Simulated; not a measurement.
## Single-point calculation, with input and output: C3H3F

C3H3F, computed with RKS r2SCAN-D4/def2-TZVPP.

The geometry comes from this level: PBE0-D4/def2-TZVP.

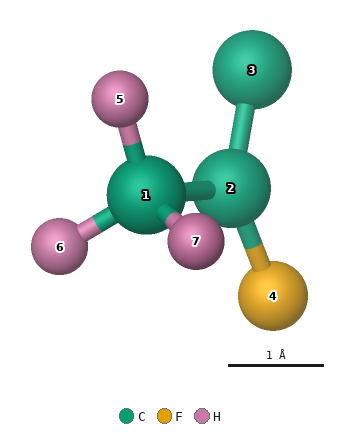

**Figure 1.** The structure (ball-and-stick view, seen at a tilt; atoms are numbered from 1 in the order of the input).

Input:
```yaml
crystal:
  periodic: [false, false, false]
  atoms:
    - {symbol: C, position_ang: [-0.023324, 0.919277, -0.035364]}
    - {symbol: C, position_ang: [0.089282, -0.485864, 0.452704]}
    - {symbol: C, position_ang: [0.004983, -1.342302, -0.542742]}
    - {symbol: F, position_ang: [0.250933, -0.694690, 1.751308]}
    - {symbol: H, position_ang: [-0.153274, 0.929218, -1.122501]}
    - {symbol: H, position_ang: [-0.893916, 1.400583, 0.417333]}
    - {symbol: H, position_ang: [0.889851, 1.469555, 0.205018]}
basis:
  gaussian: {orbitals: def2-TZVPP}
hamiltonian: {xc: r2scan, dispersion: d4}
```

Command:
```bash
dft run in.yaml --threads 2 --pin off --events-out ev --progress --plain --max-ram 4352MiB
```

What the program printed:
```
Functional definition: r2SCAN
  name "r2SCAN"
  cite "Furness, Kaplan, Ning, Perdew & Sun, J. Phys. Chem. Lett. 11, 8208 (2020) doi:10.1021/acs.jpclett.0c02405"
  cite "Furness, Kaplan, Ning, Perdew & Sun, J. Phys. Chem. Lett. 11, 9248 (2020) doi:10.1021/acs.jpclett.0c03077"
  parent r2scan
  parameter k0 = 0.174
  parameter k1 = 0.065
  parameter a1 = 4.9479
  exchange = r2scan_x(k0 = k0, k1 = k1, a1 = a1)
  correlation = r2scan_c
873 factors; their error is unknown
mean field evaluation 1: about -5865.6572 eV, gradient 5.0e1 eV
mean field evaluation 2: about -5862.1803 eV, gradient 6.0e1 eV
mean field evaluation 4: about -5871.2460 eV, gradient 5.4e0 eV
mean field evaluation 8: about -5871.3244 eV, gradient 2.7e-1 eV
mean field evaluation 16: about -5871.2999 eV, gradient 2.6e-4 eV
mean field -5871.29985330 eV, -215.7662898988 hartree, gradient 1.2e-5 eV, S^2 0.000000; 0 other end points of the search recorded, 0 dependent functions left out
reference -5871.29986227 eV, -215.7662902285 hartree; 15, 15 occupied and 151, 151 virtual orbitals, 873 factors
Total energy: -5871.32329980 eV, -215.7671515419 hartree
```

Key numbers:

```tsv
quantity	value
outcome	converged
total energy	−5871.3233 eV
mean-field energy	−5871.2999 eV
dispersion energy	−0.0234 eV
SCF solution under orbital rotations	stable
hardware	2 threads of Intel Xeon @ 3.00GHz, 11 GiB of memory available, shared host
wall time	2.5 s (CPU time 4.4 s)
peak memory	0.36 GiB
```
